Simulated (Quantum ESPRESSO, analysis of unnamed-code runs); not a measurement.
# MgB2C2 (Pnnm):H_i (+1), modes by finite differences (Quantum ESPRESSO)

Aim: the highest vibrational modes at H_i in MgB2C2 (Pnnm), charge +1, from forces under small displacements. Model: a cell of 60 host atoms with 1 H put in.

Method: Quantum ESPRESSO plane-wave DFT, PBEsol, PseudoDojo 0.4.1 SR PBEsol standard potentials; relaxation and finite-displacement force constants of a defect supercell, in Quantum ESPRESSO 7.5.

### Step 1. Starting point

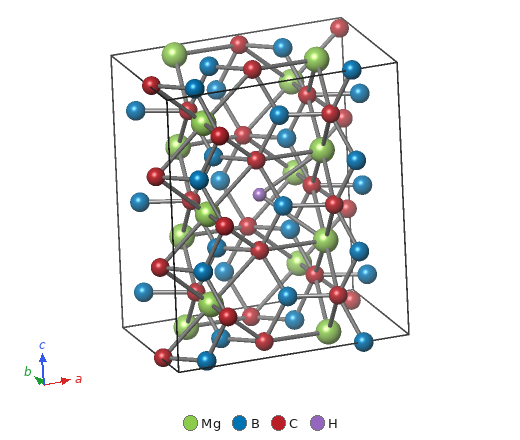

Start, viewed slightly off an axis; magnesium green, boron blue, carbon red, hydrogen purple. Some periodic images of atoms are drawn too.

The cell holds 61 atoms: 12 Mg, 24 B, 24 C and 1 H. Cell: a = 8.536 Å, b = 8.536 Å, c = 8.305 Å, α = 90.0°, β = 90.0°, γ = 65.6°. It derives from MgB2C2. Nearest the centre at fractional (0.770, 0.185, 0.168): H61 at 0.01 Å, B32 at 2.12 Å, C13 at 2.14 Å, B12 at 2.14 Å, C15 at 2.14 Å, B6 at 2.14 Å, C18 at 2.25 Å, C38 at 2.26 Å. The cell carries charge +1.

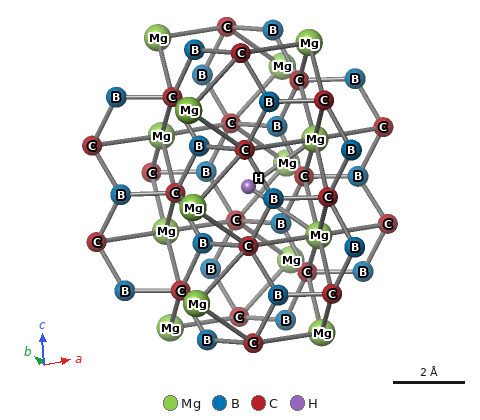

The atoms within 5 Å of the centre.

The host's cell was relaxed beforehand at this level; the supercell's shortest repeat is 8.3 Å, and it is sampled at the zone centre.

### Step 2. Relaxation

Harmonic modes want a structure without forces; the start is slightly displaced and has no symmetry.

Input file pw.in:

```
&CONTROL
  calculation = 'relax'
  prefix = 'pwscf'
  outdir = './tmp'
  pseudo_dir = './pseudo'
  tprnfor = .true.
  disk_io = 'low'
  nstep = 90
  forc_conv_thr = 0.00047
  etot_conv_thr = 0.0001
/
&SYSTEM
  ibrav = 0
  nat = 61
  ntyp = 4
  ecutwfc = 84
  nbnd = 152
  occupations = 'smearing'
  smearing = 'fd'
  degauss = 0.00073499
  tot_charge = 1
  nosym = .true.
/
&ELECTRONS
  conv_thr = 6d-08
  electron_maxstep = 100
  mixing_beta = 0.5
/
&IONS
  ion_dynamics = 'bfgs'
/
ATOMIC_SPECIES
Mg    24.3050 Mg.upf
B     10.8100 B.upf
C     12.0110 C.upf
H      1.0080 H.upf
CELL_PARAMETERS angstrom
   4.6229305456    7.1761500837    0.0000000000
  -4.6229305456    7.1761500837    0.0000000000
   0.0000000000    0.0000000000    8.3052180115
ATOMIC_POSITIONS crystal
Mg     0.0003142233    0.5003102318    0.1661715481
Mg     0.4980799611    0.0009696600    0.1648756603
Mg     0.0014982712    0.0013031235   -0.0008889710
Mg     0.4995053220    0.5015185739    0.0006445713
B      0.3058406628    0.4219149748    0.1666138351
B      0.8063652494    0.9205255516    0.1658401698
B      0.1889257200    0.0786782590    0.1633403210
B      0.6916518528    0.5759983027    0.1671565955
B      0.4231173901    0.8061924315   -0.0045455033
B      0.9221338154    0.3074653605    0.0002046466
B      0.0739598222    0.6953409953   -0.0017672969
B      0.5767381082    0.1957788875   -0.0014584831
C      0.0038118163    0.2190669442    0.1656126297
C      0.5028745065    0.7183865501    0.1667818625
C      0.4951518334    0.2839771611    0.1691208288
C      0.9954478825    0.7853182903    0.1668822312
C      0.2191398862    0.5060716571    0.0013767123
C      0.7162220971    0.0049638190    0.0010415553
C      0.2823175774    0.9980797227   -0.0001201365
C      0.7844960671    0.4974806571   -0.0012203092
Mg    -0.0001546546    0.4991862226    0.5002298586
Mg     0.4974685132    0.0013205974    0.4996456517
Mg     0.0026550117   -0.0002612030    0.3309429184
Mg     0.4993869112    0.5019652834    0.3297348370
B      0.3057890033    0.4237081973    0.5022702865
B      0.8074185757    0.9215980194    0.4993343175
B      0.1945442772    0.0789397359    0.4992269469
B      0.6932337227    0.5778027239    0.4997818773
B      0.4215740451    0.8057978232    0.3333125245
B      0.9235575628    0.3085804995    0.3345128722
B      0.0776009226    0.6940956104    0.3327194972
B      0.5786428192    0.1916453391    0.3343869764
C      0.0012083244    0.2205464842    0.4969509456
C      0.4993200482    0.7210736749    0.4983746466
C      0.4996719335    0.2839900273    0.4984978302
C      0.9962621436    0.7831370454    0.5008904281
C      0.2175884659    0.5030112449    0.3346020471
C      0.7178530282    0.0010164815    0.3331903245
C      0.2808652939    0.9959004038    0.3338026270
C      0.7815341497    0.4994675617    0.3336814505
Mg    -0.0004728145    0.4992374132    0.8331191129
Mg     0.4955764949    0.0020585724    0.8339886559
Mg    -0.0025684607    0.0043380903    0.6635130532
Mg     0.5003440397    0.4978886540    0.6680735974
B      0.3052483613    0.4212398136    0.8355894127
B      0.8089122786    0.9206507276    0.8328386149
B      0.1920793775    0.0761817480    0.8353174837
B      0.6924236369    0.5777688066    0.8319005659
B      0.4207073569    0.8063224241    0.6689370513
B      0.9238179810    0.3079015990    0.6666907321
B      0.0754735558    0.6941430326    0.6656548370
B      0.5765622581    0.1929527824    0.6661249800
C     -0.0001395084    0.2194831510    0.8363207159
C      0.5007496394    0.7180771914    0.8339425762
C      0.4978231655    0.2781073915    0.8329567234
C      0.9941938226    0.7810950355    0.8346606797
C      0.2181265132    0.5030529767    0.6653079218
C      0.7182640644    0.0016388235    0.6664085701
C      0.2788411505    0.9975867237    0.6690787620
C      0.7813922619    0.4981872670    0.6666056380
H      0.7685344246    0.1848178063    0.1688719881
K_POINTS gamma
```

Started as:

```
$ OMP_NUM_THREADS=1 mpirun -n 4 pw.x -in pw.in > pw.out
```

The program printed:

```text
[shortened: banners, details of potentials and solvers, and blank lines are left out]
     gamma-point specific algorithms are used
     one sub-group per band group will be used
     scalapack distributed-memory algorithm (size of sub-group:  2*  2 procs)
     bravais-lattice index     =            0
     lattice parameter (alat)  =      16.1313  a.u.
     unit-cell volume          =    3718.6604 (a.u.)^3
     number of atoms/cell      =           61
     number of atomic types    =            4
     number of electrons       =       288.00
     number of Kohn-Sham states=          152
     kinetic-energy cutoff     =      84.0000  Ry
     charge density cutoff     =     336.0000  Ry
     scf convergence threshold =      6.0E-08
     mixing beta               =       0.5000
     number of iterations used =            8  plain     mixing
     energy convergence thresh.=      1.0E-04
     force convergence thresh. =      4.7E-04
     Exchange-correlation= PBESOL
                           (   1   4  10   8   0   0   0)
     nstep                     =           90
     crystal axes: (cart. coord. in units of alat)
               a(1) = (   0.541561   0.840662   0.000000 )
               a(2) = (  -0.541561   0.840662   0.000000 )
               a(3) = (   0.000000   0.000000   0.972928 )
     PseudoPot. # 1 for Mg read from file:
     Mg.upf
     Pseudo is Norm-conserving, Zval = 10.0
     PseudoPot. # 2 for B  read from file:
     B.upf
     Pseudo is Norm-conserving + core correction, Zval =  3.0
     PseudoPot. # 3 for C  read from file:
     C.upf
     Pseudo is Norm-conserving + core correction, Zval =  4.0
     PseudoPot. # 4 for H  read from file:
     H.upf
     Pseudo is Norm-conserving, Zval =  1.0
     atomic species   valence    mass     pseudopotential
     Mg               10.00    24.30500     Mg( 1.00)
     B                 3.00    10.81000     B ( 1.00)
     C                 4.00    12.01100     C ( 1.00)
     H                 1.00     1.00800     H ( 1.00)
     No symmetry found
     site n.     atom                  positions (alat units)
         1        Mg     tau(   1) = (  -0.2707782   0.4208558   0.1616730  )
         2        Mg     tau(   2) = (   0.2692154   0.4195319   0.1604122  )
         3        Mg     tau(   3) = (   0.0001057   0.0023550  -0.0008649  )
         4        Mg     tau(   4) = (  -0.0010903   0.8415224   0.0006271  )
[...]
number of k points=     1  Fermi-Dirac smearing, width (Ry)=  0.0007
                       cart. coord. in units 2pi/alat
        k(    1) = (   0.0000000   0.0000000   0.0000000), wk =   2.0000000
     Dense  grid:   193362 G-vectors     FFT dimensions: (  96,  96,  96)
     starting charge     288.9834, renormalised to     288.0000
     Self-consistent Calculation
     iteration #  1     ecut=    84.00 Ry     beta= 0.50
     total energy              =   -1852.69615480 Ry
     estimated scf accuracy    <       9.72900218 Ry
     iteration #  2     ecut=    84.00 Ry     beta= 0.50
     total energy              =   -1854.34614993 Ry
     estimated scf accuracy    <       1.31642229 Ry
     iteration #  3     ecut=    84.00 Ry     beta= 0.50
     total energy              =   -1854.62097212 Ry
     estimated scf accuracy    <       1.28375710 Ry
[...]
[... 326 further cycles ...]
[...]
estimated scf accuracy    <       0.00000004 Ry
     iteration #  5     ecut=    84.00 Ry     beta= 0.50
     total energy              =   -1854.91875742 Ry
     estimated scf accuracy    <       0.00000001 Ry
     iteration #  6     ecut=    84.00 Ry     beta= 0.50
     total energy              =   -1854.91875742 Ry
     estimated scf accuracy    <          1.7E-09 Ry
     iteration #  7     ecut=    84.00 Ry     beta= 0.50
     End of self-consistent calculation
          k = 0.0000 0.0000 0.0000 ( 24190 PWs)   bands (ev):
   -66.9603 -66.9579 -66.9368 -66.8304 -66.8019 -66.7831 -66.7795 -66.7599
   -66.7562 -66.7269 -66.7228 -66.7156 -33.9852 -33.9668 -33.9449 -33.9422
   -33.9369 -33.9306 -33.9256 -33.9252 -33.8960 -33.8405 -33.8123 -33.8027
   -33.7970 -33.7957 -33.7856 -33.7735 -33.7689 -33.7649 -33.7608 -33.7552
[...]
the Fermi energy is     8.6797 ev
!    total energy              =   -1854.91875742 Ry
     estimated scf accuracy    <          3.7E-10 Ry
     smearing contrib. (-TS)   =       0.00000000 Ry
     internal energy E=F+TS    =   -1854.91875742 Ry
     The total energy is F=E-TS. E is the sum of the following terms:
     one-electron contribution =   -1037.24557895 Ry
     hartree contribution      =     597.99146273 Ry
     xc contribution           =    -349.45184722 Ry
     ewald contribution        =   -1066.21279398 Ry
     convergence has been achieved in   7 iterations
     Forces acting on atoms (cartesian axes, Ry/au):
     atom    1 type  1   force =    -0.00040811   -0.00020916    0.00002788
     atom    2 type  1   force =     0.00022620    0.00003926   -0.00006124
     atom    3 type  1   force =     0.00029476   -0.00012882   -0.00016920
     atom    4 type  1   force =     0.00006174   -0.00022127   -0.00021239
[...]
Total force =     0.001929     Total SCF correction =     0.000070
     Energy error            =      9.1E-06 Ry
     Gradient error          =      5.5E-04 Ry/Bohr
     number of scf cycles    =  41
     number of bfgs steps    =  40
     energy             old  =   -1854.9187483025 Ry
     energy             new  =   -1854.9187574229 Ry
     CASE: energy            _new < energy            _old
     new trust radius        =       0.0027453751 bohr
     new conv_thr            =       0.0000000006 Ry
ATOMIC_POSITIONS (crystal)
Mg              -0.0078159701        0.5109326727        0.1665437618
Mg               0.4959608688        0.0049498702        0.1665547048
Mg               0.0077970365       -0.0125978146       -0.0064848365
Mg               0.4955683482        0.5022531763       -0.0008502318
[...]
Self-consistent Calculation
     iteration #  1     ecut=    84.00 Ry     beta= 0.50
     total energy              =   -1854.91876175 Ry
     estimated scf accuracy    <       0.00000293 Ry
     iteration #  2     ecut=    84.00 Ry     beta= 0.50
     total energy              =   -1854.91876222 Ry
     estimated scf accuracy    <       0.00000055 Ry
     iteration #  3     ecut=    84.00 Ry     beta= 0.50
     total energy              =   -1854.91876234 Ry
     estimated scf accuracy    <       0.00000016 Ry
     iteration #  4     ecut=    84.00 Ry     beta= 0.50
     total energy              =   -1854.91876237 Ry
     estimated scf accuracy    <       0.00000001 Ry
     iteration #  5     ecut=    84.00 Ry     beta= 0.50
     total energy              =   -1854.91876237 Ry
     estimated scf accuracy    <          3.7E-09 Ry
     iteration #  6     ecut=    84.00 Ry     beta= 0.50
     End of self-consistent calculation
          k = 0.0000 0.0000 0.0000 ( 24190 PWs)   bands (ev):
   -66.9603 -66.9578 -66.9364 -66.8295 -66.8025 -66.7828 -66.7792 -66.7602
   -66.7566 -66.7272 -66.7232 -66.7161 -33.9851 -33.9668 -33.9445 -33.9422
   -33.9368 -33.9305 -33.9252 -33.9251 -33.8956 -33.8397 -33.8115 -33.8025
   -33.7975 -33.7949 -33.7861 -33.7739 -33.7695 -33.7647 -33.7605 -33.7556
[...]
the Fermi energy is     8.6798 ev
!    total energy              =   -1854.91876237 Ry
     estimated scf accuracy    <          5.5E-10 Ry
     smearing contrib. (-TS)   =       0.00000000 Ry
     internal energy E=F+TS    =   -1854.91876237 Ry
     The total energy is F=E-TS. E is the sum of the following terms:
     one-electron contribution =   -1037.24914508 Ry
     hartree contribution      =     597.99338460 Ry
     xc contribution           =    -349.45201068 Ry
     ewald contribution        =   -1066.21099121 Ry
     convergence has been achieved in   6 iterations
     Forces acting on atoms (cartesian axes, Ry/au):
     atom    1 type  1   force =    -0.00022874   -0.00012275   -0.00000212
     atom    2 type  1   force =     0.00021334   -0.00002047   -0.00009803
     atom    3 type  1   force =     0.00021402    0.00004346   -0.00004199
     atom    4 type  1   force =     0.00007238   -0.00008901   -0.00007296
[...]
Total force =     0.001416     Total SCF correction =     0.000081
     Energy error            =      5.0E-06 Ry
     Gradient error          =      3.0E-04 Ry/Bohr
     bfgs converged in  42 scf cycles and  41 bfgs steps
     (criteria: energy <  1.0E-04 Ry, force <  4.7E-04 Ry/Bohr)
     End of BFGS Geometry Optimization
     Final energy             =   -1854.9187623729 Ry
Begin final coordinates
ATOMIC_POSITIONS (crystal)
Mg              -0.0078159701        0.5109326727        0.1665437618
Mg               0.4959608688        0.0049498702        0.1665547048
Mg               0.0077970365       -0.0125978146       -0.0064848365
Mg               0.4955683482        0.5022531763       -0.0008502318
[...]
End final coordinates
   JOB DONE.
```

Run time: 16 min. Hardware: 4 MPI ranks of Arm Neoverse V1, shared host; peak memory 0.82 GiB.

Step by step (22 of 42):

| step | energy less that of the first step (eV) |
| --- | --- |
| 0 | 0.0000 |
| 2 | -0.5013 |
| 4 | -0.5959 |
| 6 | -0.7276 |
| 8 | -0.9561 |
| 10 | -1.0945 |
| 12 | -1.2404 |
| 14 | -1.5371 |
| 16 | -1.7608 |
| 18 | -1.9632 |
| 20 | -2.0532 |
| 21 | -2.0722 |
| 23 | -2.0927 |
| 25 | -2.1043 |
| 27 | -2.1101 |
| 29 | -2.1133 |
| 31 | -2.1157 |
| 33 | -2.1173 |
| 35 | -2.1183 |
| 37 | -2.1190 |
| 39 | -2.1195 |
| 41 | -2.1197 |

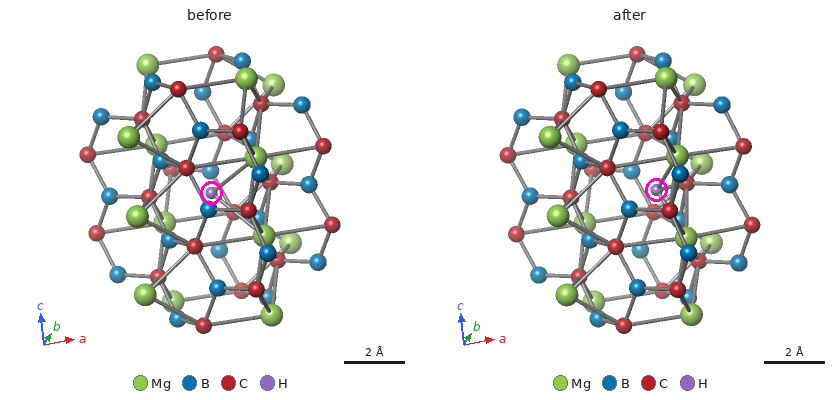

Before and after: the atoms that start within 5 Å of the centre. H61, which moves most, is ringed if it is among them.

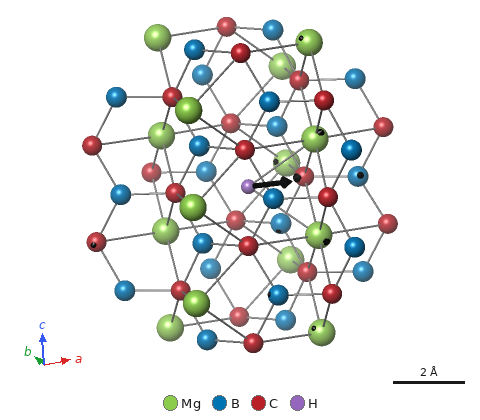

Displacements in the relaxation near the centre, exaggerated; the longest in the cell stands for 0.83 Å.

The atoms that moved most (Å):

| atom | dx | dy | dz | length |
| --- | --- | --- | --- | --- |
| H61 | 0.500 | 0.667 | -0.020 | 0.834 |
| C13 | -0.050 | -0.177 | 0.007 | 0.184 |
| Mg23 | 0.080 | -0.052 | 0.071 | 0.119 |
| Mg3 | 0.093 | -0.055 | -0.046 | 0.118 |
| B7 | 0.057 | -0.080 | 0.026 | 0.102 |
| Mg1 | -0.087 | 0.018 | 0.003 | 0.089 |
| C17 | 0.002 | -0.069 | -0.012 | 0.070 |
| B10 | -0.020 | 0.009 | -0.048 | 0.053 |

From the first step to the last the energy fell by 2.120 eV, and the largest move was 0.83 Å (H61).

### Step 3. Displaced atoms

Forces at +u and −u give one row of force constants by a central difference; the threshold is tighter, since small differences of forces are read.

4 atoms, the light atom and those nearest to it (B10, C13, B30 and H61) are moved by ±0.015 Å along x, y and z, one at a time: 24 runs. The first:

Input file pw.in:

```
&CONTROL
  calculation = 'scf'
  prefix = 'pwscf'
  outdir = './tmp'
  pseudo_dir = './pseudo'
  tprnfor = .true.
  disk_io = 'low'
/
&SYSTEM
  ibrav = 0
  nat = 61
  ntyp = 4
  ecutwfc = 84
  nbnd = 152
  occupations = 'smearing'
  smearing = 'fd'
  degauss = 0.00073499
  tot_charge = 1
  nosym = .true.
/
&ELECTRONS
  conv_thr = 1d-09
  electron_maxstep = 100
  mixing_beta = 0.5
  startingpot = 'file'
  startingwfc = 'file'
/
ATOMIC_SPECIES
Mg    24.3050 Mg.upf
B     10.8100 B.upf
C     12.0110 C.upf
H      1.0080 H.upf
CELL_PARAMETERS angstrom
   4.6229305456    7.1761500837    0.0000000000
  -4.6229305456    7.1761500837    0.0000000000
   0.0000000000    0.0000000000    8.3052180115
ATOMIC_POSITIONS crystal
Mg    -0.0078159701    0.5109326727    0.1665437618
Mg     0.4959608688    0.0049498702    0.1665547048
[... 3 atom lines left out ...]
B      0.8039207850    0.9259846676    0.1665616198
[... 5 atom lines left out ...]
B      0.5735601066    0.1962249440   -0.0003679246
C     -0.0138694464    0.2121136870    0.1664555378
[... 1 atom line left out ...]
C      0.4967506612    0.2848022065    0.1665192892
[... 16 atom lines left out ...]
B      0.5735130624    0.1962506460    0.3334239867
[... 28 atom lines left out ...]
H      0.8691527796    0.1772041511    0.1664779002
K_POINTS gamma
```

The program printed:

```text
[shortened: banners, details of potentials and solvers, and blank lines are left out]
[banner, memory and clock lines left out]
     gamma-point specific algorithms are used
     one sub-group per band group will be used
     bravais-lattice index     =            0
     lattice parameter (alat)  =      16.1313  a.u.
     unit-cell volume          =    3718.6604 (a.u.)^3
     number of atoms/cell      =           61
     number of atomic types    =            4
     number of electrons       =       288.00
     number of Kohn-Sham states=          152
     kinetic-energy cutoff     =      84.0000  Ry
     charge density cutoff     =     336.0000  Ry
     scf convergence threshold =      1.0E-09
     mixing beta               =       0.5000
     number of iterations used =            8  plain     mixing
     Exchange-correlation= PBESOL
                           (   1   4  10   8   0   0   0)
     crystal axes: (cart. coord. in units of alat)
[...]
The initial density is read from file :
     ./tmp/pwscf.save/charge-density
     Self-consistent Calculation
     iteration #  1     ecut=    84.00 Ry     beta= 0.50
     total energy              =   -1854.91752543 Ry
     estimated scf accuracy    <       0.00297466 Ry
     iteration #  2     ecut=    84.00 Ry     beta= 0.50
[...]
total energy              =   -1854.91850751 Ry
     estimated scf accuracy    <          1.1E-09 Ry
     iteration # 11     ecut=    84.00 Ry     beta= 0.50
[...]
k = 0.0000 0.0000 0.0000 ( 24190 PWs)   bands (ev):
   -66.9649 -66.9607 -66.9315 -66.8293 -66.8066 -66.7828 -66.7792 -66.7576
[...]
the Fermi energy is     8.6777 ev
!    total energy              =   -1854.91850751 Ry
     estimated scf accuracy    <          6.1E-11 Ry
[...]
convergence has been achieved in  11 iterations
     Forces acting on atoms (cartesian axes, Ry/au):
     atom    1 type  1   force =    -0.00060521   -0.00033570   -0.00036192
[...]
Total force =     0.021510     Total SCF correction =     0.000016
```

Run time: 29 s. Hardware: 4 MPI ranks; peak memory 0.86 GiB; 1.9 min of CPU time.

Force on H61 when it is itself moved (eV/Å):

| move | Fx | Fy | Fz |
| --- | --- | --- | --- |
| −x | 0.0750 | 0.0874 | 0.0007 |
| +x | -0.0702 | -0.0930 | 0.0007 |
| −y | 0.0868 | 0.2718 | 0.0007 |
| +y | -0.0940 | -0.3023 | 0.0008 |
| −z | 0.0016 | -0.0010 | 0.0409 |
| +z | 0.0016 | -0.0008 | -0.0395 |

The 24 runs took 10 min together.

### Step 4. The modes

The force constants among the moved atoms are symmetrised, corrected on the diagonal by the sum over all atoms, weighted by the masses and diagonalised.

Frequencies (cm⁻¹): 351, 538, 624, 638, 680, 831, 868, 935, 938, 1009, 1036, 2485.

The highest, neighbours within 1.3 cm⁻¹ together:

| mode (cm⁻¹) | modes | mostly on | share |
| --- | --- | --- | --- |
| 2485 | 1 | H61 | 0.93 |
| 1036 | 1 | C13 and 2 B | 0.87 |
| 1009 | 1 | 2 B atoms | 0.77 |
| 938 | 1 | 2 B atoms | 0.77 |
| 935 | 1 | 2 B atoms | 0.89 |
| 868 | 1 | H61 | 0.71 |
| 831 | 1 | H61 | 0.50 |
| 680 | 1 | C13 | 0.65 |

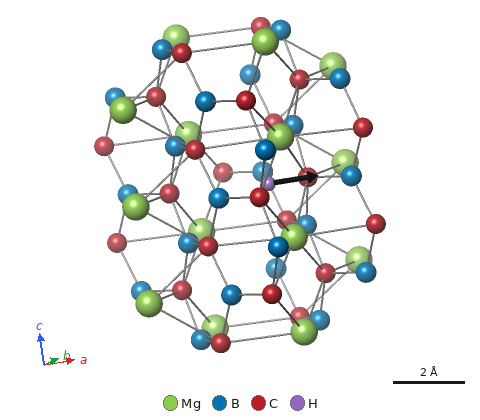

Displacements in the mode at 2485 cm⁻¹; arrows are exaggerated.

With one mass changed (modes that lie mostly on that atom and can be followed):

| atom | new mass (u) | mode (cm⁻¹) | with the new mass (cm⁻¹) | old over new |
| --- | --- | --- | --- | --- |
| H61 | 2.014 | 2485 | 1822 | 1.364 |

### Step 5. Outcome

```yaml
atoms_displaced: 4
highest_modes: 2485, 1036, 1009, 938 cm⁻¹
highest_mode_lies_on: H61, share 0.93
```

What this shows: The highest mode lies at 2485 cm⁻¹, with a share of 0.93 on H61. In the relaxed cell the nearest neighbours of H61 are C13 at 1.15 Å, B10 at 1.98 Å and B30 at 1.98 Å. A mass of 2.01 u on H61 moves the 2485 cm⁻¹ mode to 1822 cm⁻¹, a ratio of 1.364 against 1.414 for the atom alone on a fixed wall. The host's spectrum isn't part of this session; modes inside it are discrete here only because the other atoms are held. The runs told in this session's steps took 26 min of wall time together, on 4 MPI ranks. Limits: harmonic modes at zero temperature, one cell at the zone centre, and PBEsol's own bond lengths, which move frequencies by a few per cent; hydrogen in a bridge or a short hydrogen bond is strongly anharmonic, and modes on the outer displaced atoms depend on the cut.

[Logs are printed without paths, hosts, clocks, repeated set-up lines and the standing remarks that a program may print on its own settings, such as how far it seeks lower states.]

[Hosts, paths, dates, database ids (printed as entryN), source tags and the programs' standing remarks are cut or masked in the printed files.]
